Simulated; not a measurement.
# V_F–H₂ in CaF₂: formation energy and charge states

An F vacancy with two hydrogen atoms (V_F–H₂) in CaF₂ (Fm3̄m), in a supercell of 81 atoms. The total energies were computed with PBEsol. Formation energies are given with chemical potentials of the pure elements. For F that is the F-rich limit. Other conditions shift all charge states alike, by an amount that depends on the compounds of H too. The solid line is the lowest formation energy, dotted lines continue each charge state, and the slope is the charge.

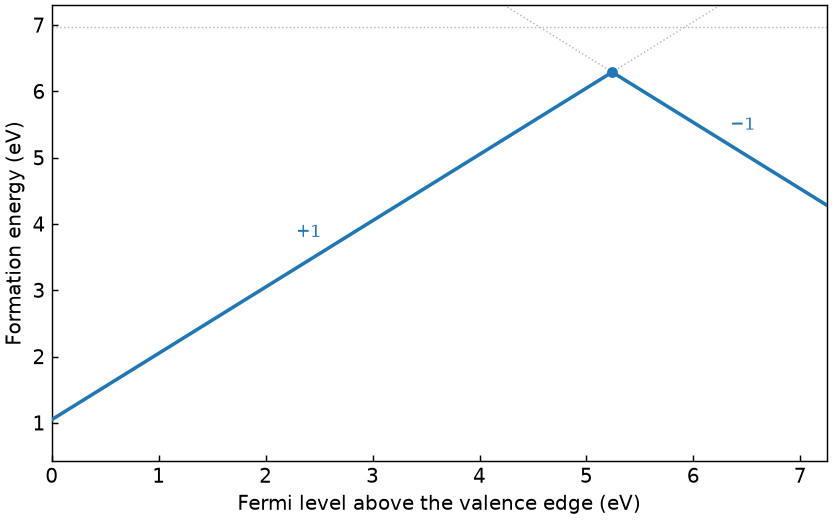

**Which charge state is the lowest with the Fermi level 2.9 eV above the valence edge, and what does the defect cost there?** +1, at 3.95 eV.

**Where is the level ε(+1/−1)?** 5.24 eV above the valence edge, which is 2.00 eV below the conduction edge.

**Does it act as a donor or an acceptor when the Fermi level is in the middle of the gap?** As a donor: it is positively charged.

Charge states from +1 to −1 were run. Charged states carry corrections for the periodic images and the potential's zero, of up to 0.21 eV. PBEsol gives a gap of 7.25 eV, probably less than the measured one, and it can misplace deep levels by an eV or more. The chemical potential of H is that of the pure element; where a compound with the host's elements holds it more firmly, the true limit is lower, which raises all these energies alike and leaves the levels alone.

Wall times in the study that this comes from, which may hold more runs than are used here, all on 8 threads of Arm Neoverse V2, shared host:

| run | level | formula | atoms | charge | k-mesh | cutoff | runs | wall time |
| --- | --- | --- | --- | --- | --- | --- | --- | --- |
| relaxation of atoms | PBEsol | Ca27H2F53 | 82 | -1 to +1 | 1×1×1 | 420 eV | 2 | 1.8 to 2.5 min each |
| relaxation of atoms | PBEsol, spin-polarised | Ca27H2F53 | 82 | -1 to +1 | 1×1×1 | 420 eV | 3 | 3.2 to 6.5 min each |
| relaxation of atoms | PBEsol | CaF2 | 81 | 0 | 1×1×1 | 420 eV | 1 | 12 s |
| SCF and bands | PBEsol | CaF2 | 3 | 0 | 9×9×9 | 420 eV | 2 | 0.63 s each |
| SCF, from a saved state | PBEsol | Ca27H2F53 | 82 | -1 to +1 | 2×2×2 | 420 eV | 2 | 58 to 62 s each |
| SCF, from a saved state | PBEsol, spin-polarised | Ca27H2F53 | 82 | 0 | 2×2×2 | 420 eV | 4 | 2.5 to 3 min each |
| SCF and fields at the nuclei, from a saved state | PBEsol, spin-polarised | Ca27H2F53 | 82 | -1 to +1 | 2×2×2 | 420 eV | 3 | 2.2 to 2.7 min each |
| SCF | PBEsol | CaF2 | 81 | 0 | 2×2×2 | 420 eV | 1 | 20 s |
| place-levels (post-processing) | PBEsol | Ca27H2F53 | 82 | 0 | – | – | 1 | 0.74 s |

Each time is that of one step. Some steps read the files of earlier runs, which need not all be listed here.
